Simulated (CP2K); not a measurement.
System: HgF₂, space group Fm-3m (No. 225).

Structure:
```xyz
3
Lattice="3.9174 0.0000 0.0000 1.9587 3.3925 0.0000 1.9587 1.1308 3.1985" Properties=species:S:1:pos:R:3 pbc="T T T"
Hg    0.0000    0.0000    0.0000
F     5.8761    3.3925    2.3989
F     1.9587    1.1308    0.7996
```

Method: DFT in Gaussian orbitals with a plane-wave density, no spin polarisation; energies at scaled volumes of the given cell, shape and fractions fixed, counted from the fit's minimum, third-order Birch-Murnaghan fit (CP2K 2026.2). Level: PBEsol.

k mesh 8×8×8; occupations Fermi–Dirac; smearing width 0.05 eV; potentials GTH PBE with UZH TZVP basis; density cutoff 10200 eV; program settings ngrids 5, basis sets Hg TZVP-MOLOPT-PBE-GTH-q12, basis sets F TZVP-MOLOPT-PBE-GTH-q7, cutoff ry 750 Ry, rel cutoff ry 60 Ry.

Predict the energy and pressure against volume. The volume takes the values 13.32, 13.60, 13.89, 14.17, 14.45, 14.74, 15.02 Å³/atom.

A third-order Birch–Murnaghan fit gives V0 = 14.40 Å³/atom, B0 = 97 GPa and B′ = 5.5. The energy is 29.36 meV/atom at volume 13.32 Å³/atom and 7.32 meV/atom at 15.02 Å³/atom; the lowest computed point is at volume 14.45 Å³/atom (−0.02 meV/atom), and no other minimum shows. The pressure falls from 9.63 GPa at volume 13.32 Å³/atom to −3.72 GPa at 15.02 Å³/atom, and changes sign near 14.41 Å³/atom.

```json
{"volume (Å³/atom)": "13.32", "energy (meV/atom)": "29.36", "pressure (GPa)": "9.63"}
{"volume (Å³/atom)": "13.60", "energy (meV/atom)": "14.96", "pressure (GPa)": "6.70"}
{"volume (Å³/atom)": "13.89", "energy (meV/atom)": "6.36", "pressure (GPa)": "4.07"}
{"volume (Å³/atom)": "14.17", "energy (meV/atom)": "1.24", "pressure (GPa)": "1.76"}
{"volume (Å³/atom)": "14.45", "energy (meV/atom)": "-0.02", "pressure (GPa)": "-0.29"}
{"volume (Å³/atom)": "14.74", "energy (meV/atom)": "2.13", "pressure (GPa)": "-2.11"}
{"volume (Å³/atom)": "15.02", "energy (meV/atom)": "7.32", "pressure (GPa)": "-3.72"}
```

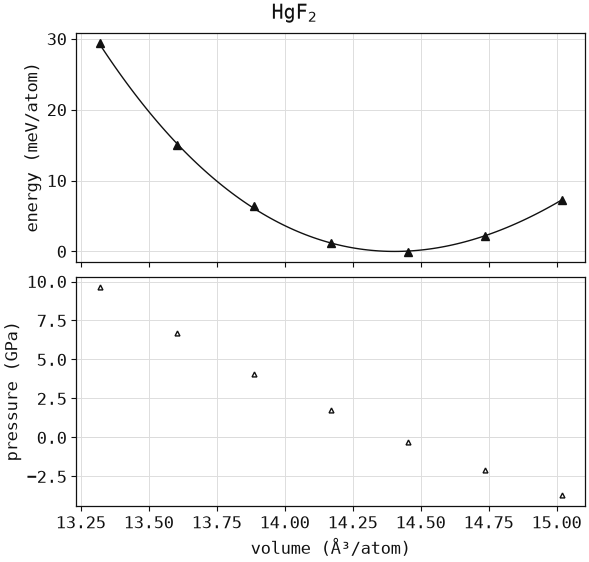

Note: spin-orbit coupling left out, heavy elements.

The PBEsol equation of state behind this (3 atoms in its input) took 5.6 min on one thread of AMD EPYC 7R43 (Zen 3). The host was shared with other jobs, which can slow a run.
